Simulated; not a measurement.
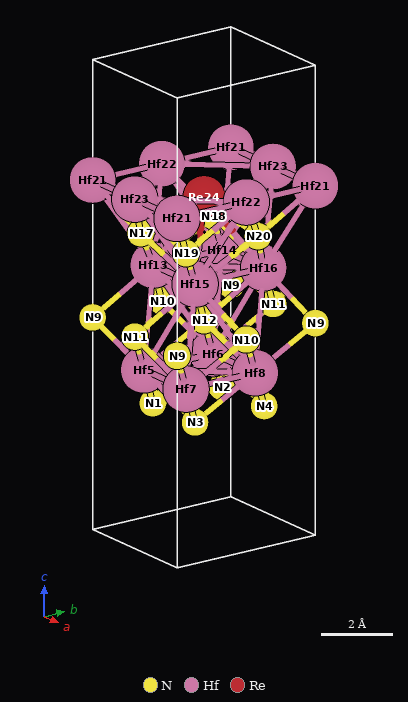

Fig. 1: The input geometry (ball-and-stick view of the cell of the calculation, with the vacuum cut short, seen slightly off an axis; atoms are numbered from 1 in the order of the input).

**Run report: Hf11ReN12, single-point calculation (part 1 of 4)**

The run: single-point calculation of Hf11ReN12 (slab, 24 atoms in the cell). Method and program: DFT PBE, scalar-relativistic, plane waves, PAW, spin-polarised.

The structure derives from an entry of the Crystallography Open Database. It belongs to a series of runs on one base structure; here: Re in place of Hf. Figures and captions count atoms from 1; the log counts them from 0 in places.

**Input**
```yaml
crystal:
  lattice:
    - [6.38941688, 0.0, 0.0]
    - [-3.19470844, 5.53339732, 0.0]
    - [0.0, 0.0, 23.5211710822]
  atoms:
    - { symbol: "N", position: [0.1666666669, 0.3333333337, 0.3613765646], spin: -0.23 }
    - { symbol: "N", position: [0.1666666675, 0.8333333343, 0.3613765646], spin: -0.25 }
    - { symbol: "N", position: [0.6666666663, 0.3333333337, 0.3613765646], spin: -0.23 }
    - { symbol: "N", position: [0.6666666669, 0.8333333343, 0.3613765646], spin: -0.23 }
    - { symbol: Hf, position: [0.3333333331, 0.1666666669, 0.4168259408] }
    - { symbol: Hf, position: [0.3333333337, 0.6666666675, 0.4168259408] }
    - { symbol: Hf, position: [0.8333333325, 0.1666666669, 0.4168259408] }
    - { symbol: Hf, position: [0.8333333331, 0.6666666675, 0.4168259408] }
    - { symbol: "N", position: [0.0, 0.0, 0.4722753171] }
    - { symbol: "N", position: [6.0e-10, 0.5000000006, 0.4722753171] }
    - { symbol: "N", position: [0.4999999994, 0.0, 0.4722753171] }
    - { symbol: "N", position: [0.5, 0.5000000006, 0.4722753171] }
    - { symbol: Hf, position: [0.1701657349, 0.3350828677, 0.5311545925] }
    - { symbol: Hf, position: [0.1666666675, 0.8333333343, 0.5291515915] }
    - { symbol: Hf, position: [0.6649171323, 0.3350828677, 0.5311545925] }
    - { symbol: Hf, position: [0.6649171329, 0.8298342663, 0.5311545925] }
    - { symbol: "N", position: [0.3247092467, 0.1494184941, 0.5851138249] }
    - { symbol: "N", position: [0.3247092474, 0.6752907539, 0.5851138249] }
    - { symbol: "N", position: [0.8333333325, 0.1666666669, 0.5837308643] }
    - { symbol: "N", position: [0.8505815059, 0.6752907539, 0.5851138249] }
    - { symbol: Hf, position: [0.0002008562, -0.0002008562, 0.6411848042] }
    - { symbol: Hf, position: [0.0002008568, 0.500401713, 0.6411848042] }
    - { symbol: Hf, position: [0.499598287, -0.0002008562, 0.6411848042] }
    - { symbol: Re, position: [0.5, 0.5000000006, 0.6241393855] }
basis:
  ecutwfc: 420.0
  fft_grid_basis: typed
kpoints:
  mp_grid: { grid: [12, 12, 1] }
hamiltonian:
  xc: pbe
  pseudopotentials: { kind: paw }
scf:
  occupations: { method: gaussian, width: 0.05 }
output:
  forces: true
  eigenvalues: true
  populations: true
  band_densities:
    - { e_range: [-2.0, -1.0] }
    - { e_range: [-1.0, -0.5] }
    - { e_range: [-0.5, -0.25] }
    - { e_range: [-0.25, 0.0] }
    - { e_range: [0.0, 0.25] }
    - { e_range: [0.25, 0.5] }
    - { e_range: [0.5, 1.0] }
    - { e_range: [1.0, 1.5] }
  band_residual_tolerance: 1.0e-05
  write_potential: true
  elf: true
  write_density: true
  volumetric_format: npy
efield:
  axis: 3
  dipole_correction: true
  ramp_width: 0.04
magnetization:
  spin_polarized: true
checkpoint:
  read: start.run
  write: ck
  compress: false
  write_wavefunctions: false
  write_every: 100000
```

Launch command:
```bash
dft run input.yaml --threads 4 --pin off --max-ram 8847MiB --backend cpu --events-out ev --progress --plain --runs-dir out
```

**The program's output**
```
Warning: checkpoint.read: spin seed differs: saved a050fc786621…, current 20e8e218a90a…; the loaded state replaces the seed-built initial guess (but the starting_ns of a DFT+U solve that opens without the state's occupation matrices), so the run may converge into the producing seed's basin, or, where the symmetry group that follows from this deck's starting moments and starting_ns does not hold the saved magnetisation, lose that magnetisation at its first build. Where atoms have moved since the state was saved, this difference can also decide whether moments are moved with them. A self-consistent run of this deck without the state starts from its starting moments and, under a DFT+U term, its starting_ns
Engine: dft, aarch64-unknown-linux-gnu
Pseudopotentials: kind: paw
Pseudopotential: N, paw, valence charge 5, recommended cutoff 420 eV (normal), N.paw
Pseudopotential: Hf, paw, valence charge 26, recommended cutoff 420 eV (normal), Hf.paw
Pseudopotential: Re, paw, valence charge 15, recommended cutoff 420 eV (normal), Re.paw
Functional definition: PBE
  parameter kappa = 0.804
  parameter beta = 0.06672455060314922
  exchange = pbe_x(kappa = kappa, mu = beta*pi^2/3)
  correlation = pbe_c(beta = beta)
Crystal: 24 atoms, lattice volume = 831.595 Å³
Basis set: ecut = 420 eV, 16363 PW (Γ), exchange–correlation on 90×90×320 points (8 copies of the dense FFT grid, shifted against one another)
Bands: 218, of which v1, the nominal top of the filled ones, is band 181 counted from 1 (180 counted from 0)
Symmetry: 6 space group operations
k-points: 19 of 144 (time reversal used)
Non-local potential: N, projectors of the file, l = 0: 2, l = 1: 2, l = 2: 1
Non-local potential: Hf, projectors of the file, l = 0: 3, l = 1: 2, l = 2: 2, l = 3: 3
Non-local potential: Re, projectors of the file, l = 0: 3, l = 1: 2, l = 2: 2, l = 3: 1
PAW form: soft (Blöchl's): semilocal exchange-correlation on the pseudo side does not see the compensation charge
PAW one-centre angular grid: N, 110 points (default); XC on 64 Gauss nodes
PAW one-centre angular grid: Hf, 590 points (default); XC on 64 Gauss nodes
PAW one-centre angular grid: Re, 590 points (default); XC on 64 Gauss nodes
Initial density: read from a saved state, or passed on in memory by an earlier SCF of this step, an earlier step, the calling program or the single point that the run made first
Starting moments: Σ|m| = 0.94 μB on 4 of 24 sites; this step starts from the density that it was given
Initial wavefunctions: pseudopotential atomic-orbital guess
Functional: x = pbe(κ = 0.804, μ = 0.2195149727645171), c = pbe(β = 0.06672455060314922)
iter 1 solved again at ethr=7.36e-6 eV; its pass at ethr=3.10e-3 eV (dr2=2.66e-2 eV) is discarded
```

Cost: the run behind this (24 atoms in its input) took 35 min of wall time on 4 threads of Arm Neoverse N1, with a peak memory of 6.4 GiB. The host was shared, so the time is rough. The program was a development build.
